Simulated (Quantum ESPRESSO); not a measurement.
# GaSe bilayer: projected density of states

GaSe bilayer, a = 3.671 Å in the plane. Calculated in Quantum ESPRESSO with the LDA functional (a plane-wave cutoff of 544 eV and 12 × 12 × 1 k-points). The curves are smoothed (Gaussian, σ = 0.14 eV). Zero is the top of the valence band.

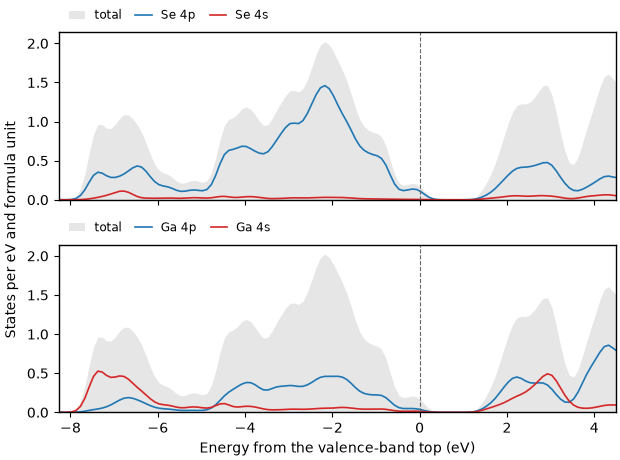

The uppermost 1 eV of the filled states is mainly Se 4p (65 %) with Ga 4p (26 %). A gap of 1.5 eV follows; the lowest empty states (up to 1.5 eV above the edge) are a mix of Ga 4p (33 %), Se 4p (33 %) and Ga 4s (23 %). The highest peak of filled states in the plot, at about −2.2 eV, is mostly Se 4p (72 %) with Ga 4p (23 %).

LDA as a rule gives too small a gap.

Measured cost of this study's runs, whether or not they are used above (LDA, GaSe, 8 atoms, k-mesh 12×12×1, cutoff 544.2 eV), all on 4 MPI ranks of Arm Neoverse V2, shared host:

| program | run | wall time |
| --- | --- | --- |
| Quantum ESPRESSO's pw.x | SCF | 2.3 min |
| Quantum ESPRESSO's projwfc.x | projections | 1.8 s |

Each time is that of one step. Some steps read the files of earlier runs, which need not all be listed here.

[This study's Quantum ESPRESSO runs used version 7.5.]
